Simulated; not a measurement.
System: a (011) slab cut from BN (Fmm2), ended by N above and B below, 12 atoms in the cell.

```yaml
crystal:
  lattice:
    - [2.50768, 0.00000, 0.00000]
    - [0.00000, 3.98196, 0.00000]
    - [0.00000, 0.00000, 24.70014]
  atoms:
    - { symbol: B, position: [0.50000, 0.70328, 0.30364] }
    - { symbol: N, position: [0.00000, 0.60450, 0.32816] }
    - { symbol: B, position: [0.00000, 0.40662, 0.37728] }
    - { symbol: N, position: [0.50000, 0.30784, 0.40180] }
    - { symbol: B, position: [0.50000, 0.10996, 0.45092] }
    - { symbol: N, position: [0.00000, 0.01118, 0.47544] }
    - { symbol: B, position: [0.00000, 0.81330, 0.52456] }
    - { symbol: N, position: [0.50000, 0.71452, 0.54908] }
    - { symbol: B, position: [0.50000, 0.51664, 0.59820] }
    - { symbol: N, position: [0.00000, 0.41786, 0.62272] }
    - { symbol: B, position: [0.00000, 0.21998, 0.67184] }
    - { symbol: N, position: [0.50000, 0.12120, 0.69636] }
```

Level of theory: DFT PBE+D3(BJ), scalar-relativistic, plane waves, PAW, no spin polarisation, 11×7×1 k mesh, 420 eV cutoff, Gaussian smearing of 0.05 eV.

What does the potential across the slab give for the work function?

The work function is 7.96 eV at the right face and 5.40 eV at the left. The vacuum level is 2.55 eV higher at the right than at the left, so the slab carries a dipole along its normal; the ramp in the vacuum, at or near the edge of the plot, is the dipole correction that keeps each side flat. The outermost atoms are 9.7 Å apart, which leaves 15.0 Å of vacuum in a cell 24.7 Å high.

The atoms aren't at rest in this cell (largest force 2.5 eV/Å), so the relaxed material can differ.

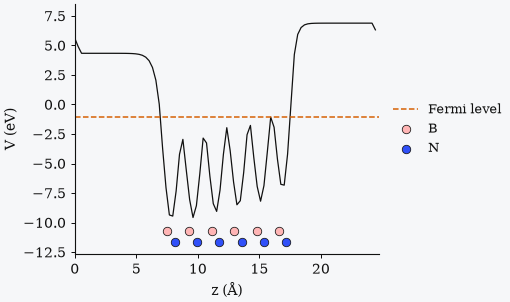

Plane-averaged electrostatic potential energy of an electron across the slab; circles at the bottom mark the heights of the atoms.

Time and hardware: the PBE+D3(BJ) single point behind this (12 atoms in its input) took 32 s of wall time on one thread of Arm Neoverse V2, with a peak memory of 0.54 GiB. The command was `dft run input.yaml --threads 1 --pin off --max-ram 2560MiB --backend cpu --events-out ev --progress --plain --runs-dir out`. The host was shared with other jobs. The program was a development build.
